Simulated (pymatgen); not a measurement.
# Ba₃SiO seen with X-rays and with neutrons

Ba₃SiO, cubic, space group Pm3̄m (No. 221), with a = 5.424 Å (computed by DFT). Both patterns were computed from this one structure by kinematic theory, for Co Kα₁ radiation (1.7890 Å) and neutrons of 1.594 Å (nuclear scattering alone). The axis d doesn’t depend on the wavelength, so lines of the same planes stand at the same place.

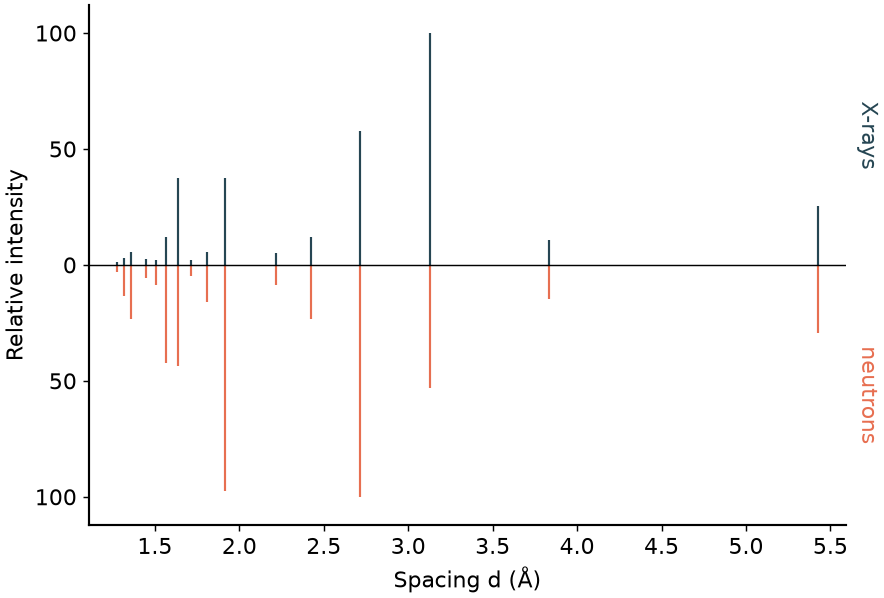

In the range that both cover, (111) (d = 3.131 Å) is the strongest line with X-rays and (200) (d = 2.712 Å) with neutrons. (220) goes from 37 % with X-rays to 97 % with neutrons. (111) goes from 100 % with X-rays to 53 % with neutrons. X-rays scatter from electrons, so Ba with 56 of them outweighs O with 8, and the atoms' scattering falls off towards small d. Neutrons scatter from nuclei, without such a fall-off, and with scattering lengths that have nothing to do with the number of electrons: 5.1 fm for Ba, 4.1 fm for Si and 5.8 fm for O. The X-ray pattern was computed with B factors of 0.9 to 1.9 Å², the neutron pattern with B factors of 0.8 to 1.8 Å². Both patterns are scaled to their strongest line in the range shown; lines under about 1 % are missing. The structure is taken as given: this run doesn't tell whether it is the form that the compound takes at room conditions.

Measured cost of the runs behind these results (pymatgen, Ba3SiO), all on 1 thread of AMD EPYC 7R43 (Zen 3), shared host:

| run | wall time |
| --- | --- |
| X-ray powder pattern | 3.7 s |
| neutron powder pattern | 4.5 s |
